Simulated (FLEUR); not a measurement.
# Energy of PtSe2 along an even scaling of the cell

System: PtSe2 (3 atoms in the cell).
Method: Kohn-Sham DFT of a periodic cell, PBE, all-electron, no spin polarisation (FLEUR MaX-R8.1 (later development tree)).

The 5 runs differ only in the geometry, by an even scaling of the cell at fixed fractional positions. The structure derives from an entry of the Crystallography Open Database.

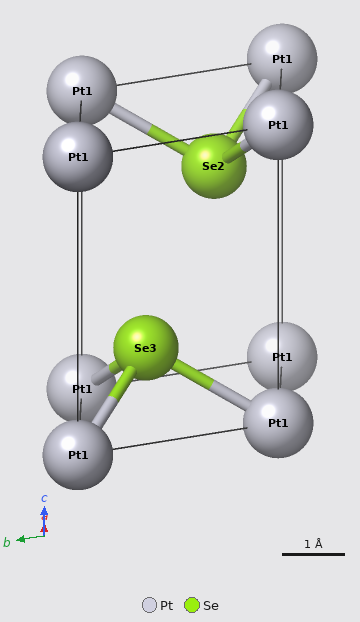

Figure 1. The structure of run 3 (ball-and-stick view of the cell of the calculation, seen at an oblique angle; atoms are numbered from 1 in the order of the input).

**Input of run 3**
```
<?xml version="1.0" encoding="UTF-8" standalone="no"?>
<fleurInput fleurInputVersion="0.39">
   <comment>
      PtSe2                                                                                               
   </comment>
   <calculationSetup>
      <cutoffs Kmax="5.0" Gmax="25.0" GmaxXC="25.0" numbands="0"/>
      <scfLoop itmax="60" minDistance="0.00001" maxIterBroyd="15" imix="Anderson" alpha="0.05" precondParam="0.0" spinf="2.0" sdNocoIR="T"/>
      <coreElectrons ctail="T" frcor="F" kcrel="0" coretail_lmax="0"/>
      <xcFunctional name="pbe" relativisticCorrections="F"/>
      <magnetism jspins="1"/>
      <soc l_soc="F" theta="0.0" phi="0.0" spav="F"/>
      <expertModes spex="0" secvar="F"/>
      <geometryOptimization l_f="F" forcealpha="1.0" forcemix="BFGS" epsdisp="0.00001" epsforce="0.00001"/>
      <ldaU l_linMix="F" mixParam="0.05" spinf="1.0"/>
   </calculationSetup>
   <cell>
      <bzIntegration valenceElectrons="50.0" mode="hist" fermiSmearingEnergy="0.00183747">
         <kPointListSelection listName="default-1"/>
         <!-- k-points included here -->
         <xi:include xmlns:xi="http://www.w3.org/2001/XInclude" href="kpts.xml"> </xi:include>
      </bzIntegration>
      <!-- symmetry operations included here -->
      <xi:include xmlns:xi="http://www.w3.org/2001/XInclude" href="sym.xml"> </xi:include>
      <bulkLattice scale="1.0000000000">
         <bravaisMatrix>
            <row-1>    7.0373400880104002     0.0000000000000000     0.0000000000000000</row-1>
            <row-2>   -3.5186700440052001     6.0945152913003797     0.0000000000000000</row-2>
            <row-3>    0.0000000000000000     0.0000000000000000     9.5657936427252004</row-3>
         </bravaisMatrix>
      </bulkLattice>
   </cell>
   <atomSpecies>
      <species name="Platinum (Pt)" element="Pt" atomicNumber="78">
         <mtSphere radius="2.39" gridPoints="813" logIncrement="0.016"/>
         <atomicCutoffs lmax="12" lnonsphr="8"/>
         <electronConfig flipSpins="F">
            <coreConfig>(1s1/2) (2s1/2) (2p1/2) (2p3/2) (3s1/2) (3p1/2) (3p3/2) (4s1/2) (3d3/2) (3d5/2) (4p1/2) (4p3/2) (4d3/2) (4d5/2) (4f5/2) (4f7/2)</coreConfig>
            <valenceConfig>(5s1/2) (5p1/2) (5p3/2) (6s1/2) (5d3/2) (5d5/2)</valenceConfig>
            <stateOccupation state="(6s1/2)" spinUp="0.500000" spinDown="0.500000"/>
            <stateOccupation state="(5d3/2)" spinUp="1.800000" spinDown="1.800000"/>
            <stateOccupation state="(5d5/2)" spinUp="2.700000" spinDown="2.700000"/>
         </electronConfig>
         <energyParameters s="6" p="6" d="5" f="5"/>
         <lo type="SCLO" l="0" n="5" eDeriv="0"/>
         <lo type="SCLO" l="1" n="5" eDeriv="0"/>
         <lo type="SCLO" l="1" n="5" eDeriv="1"/>
         <lo type="SCLO" l="2" n="5" eDeriv="2"/>
         <lo type="SCLO" l="3" n="5" eDeriv="2"/>
      </species>
      <species name="Selenium (Se)" element="Se" atomicNumber="34">
         <mtSphere radius="1.85" gridPoints="629" logIncrement="0.019"/>
         <atomicCutoffs lmax="10" lnonsphr="8"/>
         <electronConfig flipSpins="F">
            <coreConfig>(1s1/2) (2s1/2) (2p1/2) (2p3/2) (3s1/2) (3p1/2) (3p3/2)</coreConfig>
            <valenceConfig>(3d3/2) (3d5/2) (4s1/2) (4p1/2) (4p3/2)</valenceConfig>
            <stateOccupation state="(4p1/2)" spinUp="0.666667" spinDown="0.666667"/>
            <stateOccupation state="(4p3/2)" spinUp="1.333333" spinDown="1.333333"/>
         </electronConfig>
         <energyParameters s="4" p="4" d="4" f="4"/>
         <lo type="SCLO" l="2" n="3" eDeriv="0"/>
         <lo type="SCLO" l="0" n="4" eDeriv="2"/>
         <lo type="SCLO" l="1" n="4" eDeriv="2"/>
         <lo type="SCLO" l="3" n="4" eDeriv="2"/>
      </species>
   </atomSpecies>
   <atomGroups>
      <atomGroup species="Platinum (Pt)">
         <relPos label="                   1">.0000000000 .0000000000 .0000000000</relPos>
         <force calculate="T" relaxXYZ="TTT"/>
      </atomGroup>
      <atomGroup species="Selenium (Se)">
         <relPos label="                   2">-1.000/3.000 1.000/3.000 -1.000/4.000</relPos>
         <relPos label="                   3">1.000/3.000 -1.000/3.000 1.000/4.000</relPos>
         <force calculate="T" relaxXYZ="TTT"/>
      </atomGroup>
   </atomGroups>
   <output dos="F" band="F" slice="F">
      <checks vchk="F" cdinf="F"/>
      <bandDOS minEnergy="-.5*Htr" maxEnergy="0.5*Htr" sigma="0.015" storeEVData="T"/>
      <vacuumDOS vacdos="F" integ="F" star="F" nstars="0" locx1="0.0" locy1="0.0" locx2="0.0" locy2="0.0" nstm="0" tworkf="0.0"/>
      <unfoldingBand unfoldBand="F" supercellX="1" supercellY="1" supercellZ="1"/>
      <plotting iplot="0" polar="F">
         <plot TwoD="T" vec1="  1.0  0.0  0.0" vec2="  0.0  1.0  0.0" vec3="  0.0  0.0  1.0" zero="  0.0  0.0  0.0" file="plot"/>
      </plotting>
      <chargeDensitySlicing numkpt="0" minEigenval="0.0" maxEigenval="0.0" nnne="0" pallst="F"/>
      <specialOutput eonly="F"/>
      <moessbauerParams electricFieldGradient="T" isomerShift="T" coreHyperfine="T" valenceHyperfine="T"/>
      <magneticCircularDichroism mcd="F" energyLo="-10.0" energyUp="0.0"/>
   </output>
  <!-- We include the file relax.xml here to enable relaxations (see documentation) -->
  <xi:include xmlns:xi="http://www.w3.org/2001/XInclude" href="relax.xml"> <xi:fallback/> </xi:include>
</fleurInput>
```

Command:
```bash
inpgen -f crystal.txt -profile precise; fleur_MPI
```

Lattice vectors (Å) and fractional positions of run 3:
```
   3.724000    0.000000    0.000000
  -1.862000    3.225079    0.000000
   0.000000    0.000000    5.062000
Pt  0.000000  0.000000  0.000000
Se  0.666667  0.333333  0.750000
Se  0.333333  0.666667  0.250000
```

Run 4 has the same physical settings and fractional positions; its lattice vectors (Å) are:
```
   3.773006    0.000000    0.000000
  -1.886503    3.267519    0.000000
   0.000000    0.000000    5.128613
```

**Results, with one run withheld**

```tsv
run	volume per atom (Å³)	free energy per atom, from the lowest run given (meV)
1	19.049	118.79
2	19.455	78.99
3	20.265	25.80
4	21.076	?
5	21.481	0.00
```

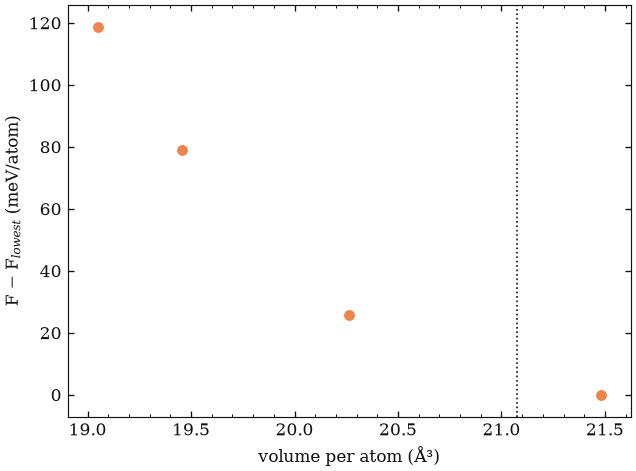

Figure 2. Free energy per atom of the runs given; the dotted line marks run 4.

Fit the runs given and predict run 4.

A quadratic polynomial in V^(−2/3) (the Birch–Murnaghan form), fitted to the 4 runs given, misses them by at most 0.01 meV per atom. With x = V^(−2/3) − 0.13560 Å⁻², it reads F = 38.102 + 12683 x + 1.0545e+06 x² (meV per atom). At run 4 it gives 2.26 meV per atom, and the run itself gives 2.38. The fit has its minimum at 21.437 Å³ per atom, where V d²F/dV² gives 118 GPa. Cell shape and fractional positions are held, so this is the stiffness under even scaling; the relaxed bulk modulus wasn't computed and can be far lower in a crystal of layers, chains or molecules like this one.

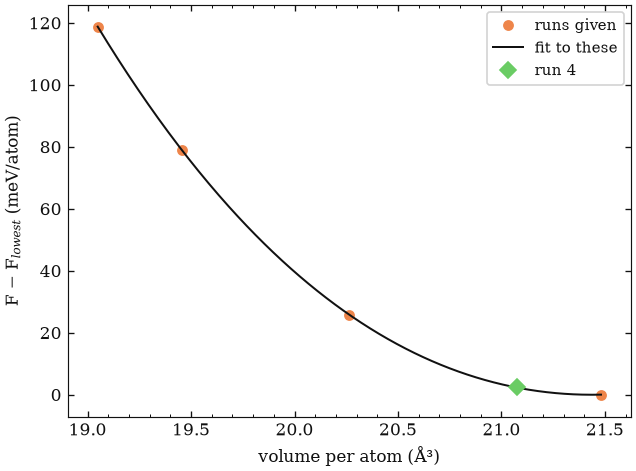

Figure 3. The fit and the withheld run.

**Output (run 4)**
```
Welcome to FLEUR        (www.flapw.de)
      MaX-Release 8.1          (www.max-centre.eu)

 ========== k-point set info ==========
 Selected k-point list: default-1
 k-point list type: mesh
 8 x 8 x 5
 Number of k points: 40

 ------------Calculation Setup---------------------------
 Number of MPI-tasks      :            1
 Number of PE/node        :            1
 Number of OMP-threads    :            1
 Most efficient MPI parallelization for:
           1           2           4           5           8          10          20          40
 Additional eigenvalue parallelization possible
 Number of basis functions:         1021
 Approximate size of matrices (H+S) per k-point:         0.016 GB
 --------------------------------------------------------

 Iteration:     1   Distance:      14.28467098 me/bohr^3

 Iteration:     2   Distance:      11.98015360 me/bohr^3

 Iteration:     3   Distance:       6.01731642 me/bohr^3

 Iteration:     4   Distance:       3.03843340 me/bohr^3

 Iteration:     5   Distance:       1.56107605 me/bohr^3

 Iteration:     6   Distance:       0.46314900 me/bohr^3

 Iteration:     7   Distance:       0.35464652 me/bohr^3

 Iteration:     8   Distance:       0.08540465 me/bohr^3

 Iteration:     9   Distance:       0.02127539 me/bohr^3

 Iteration:    10   Distance:       0.01395893 me/bohr^3

 Iteration:    11   Distance:       0.00227789 me/bohr^3

 Iteration:    12   Distance:       0.00165563 me/bohr^3

 Iteration:    13   Distance:       0.00023379 me/bohr^3

 Iteration:    14   Distance:       0.00007741 me/bohr^3

 Iteration:    15   Distance:       0.00007081 me/bohr^3

 Iteration:    16   Distance:       0.00006295 me/bohr^3

 Iteration:    17   Distance:       0.00003712 me/bohr^3

 Iteration:    18   Distance:       0.00001934 me/bohr^3

 Iteration:    19   Distance:       0.00000453 me/bohr^3

 ********************************************************************
 Run finished successfully
 Stop message:
   all done
 ********************************************************************
```

Notes: Spin–orbit coupling is left out, which matters for Pt.

Time and hardware: 5 timed runs behind this (PBE equation of state; inputs of 3 atoms) took 3.8 to 4.8 min of wall time each (median 4.3 min), on one thread of Arm Neoverse V2. The hosts were shared with other jobs, which can slow a run.
